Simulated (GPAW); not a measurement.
# BP (F-43m): refractive index against wavelength

The refractive index of BP (F-43m) below the direct gap (3.41 eV on the mesh) is read from one computed spectrum, n = √(Re ε).

Cell: a, b, c = 3.209, 3.209, 3.209 Å (primitive vectors), 2 atoms.

Method: GPAW 26.7.0, PBE, RPA, k-mesh 14×14×14, local fields up to 50 eV, Lorentzian half width 0.12 eV.

Launch of the response step: `OMP_NUM_THREADS=1 python df.py`. The run took 32 s, its band step included, on 1 thread of Arm Neoverse V2, with other jobs on the host.

| wavelength (nm) | photon energy E (eV) | n |
| --- | --- | --- |
| 1550 | 0.800 | 3.0150 |
| 1310 | 0.946 | 3.0252 |
| 1064 | 1.165 | 3.0441 |
| 850 | 1.459 | 3.0768 |
| 700 | 1.771 | 3.1225 |
| 633 | 1.959 | 3.1562 |
| 532 | 2.331 | ? |

In the single-oscillator model n² − 1 = E₀E_d/(E₀² − E²), so 1/(n² − 1) = E₀/E_d − E²/(E₀E_d) is linear in E².

Working, on the rows shown:

| x = E² (eV²) | y = 1/(n² − 1) |
| --- | --- |
| 0.639837 | 0.123606 |
| 0.895757 | 0.122672 |
| 1.35784 | 0.12097 |
| 2.12762 | 0.11811 |
| 3.13716 | 0.114286 |
| 3.83641 | 0.111587 |

Means: x̄ = 1.9991, ȳ = 0.11854. Σ(x − x̄)(y − ȳ) = -0.03067, Σ(x − x̄)² = 8.164. Slope = -0.03067 / 8.164 = -0.003757; intercept = ȳ − slope · x̄ = 0.12605. Turned back into n, the line misses the rows shown by at most 0.00063.

Problem. Predict the last column of the withheld row from the fit.

Solution. At x = 5.4314 the line gives y = 0.10564, that is 3.2351. The run gave 3.2406, so the extrapolation is off by 0.0055, 2 % of the range in the table.

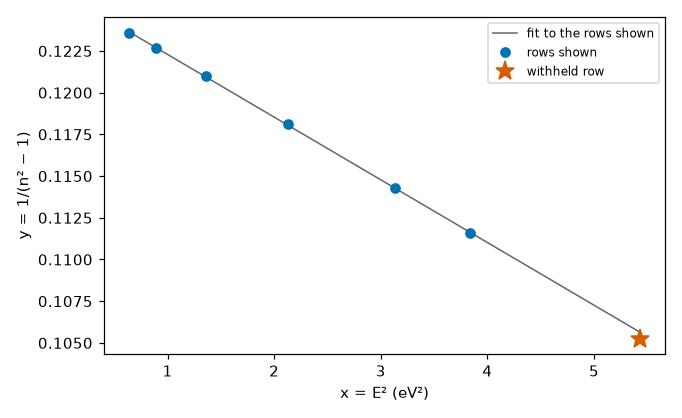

Refitted with all rows, the slope is -0.003821 and the intercept 0.12615. These give E₀ = √(intercept/−slope) = 5.75 eV and E_d = E₀/intercept = 45.5 eV; E₀ is 1.7 times the direct gap. The electronic limit at long wavelengths, without lattice vibrations, is n = √(1 + 1/intercept) = 2.988. Excitons are left out; PBE gaps are as a rule too small. The values come from a sum over the points of one k-mesh and carry its error, which grows as the direct gap shrinks. The local-field cutoff holds few shells of reciprocal vectors for this small cell, so ε∞ can read a few per cent high.
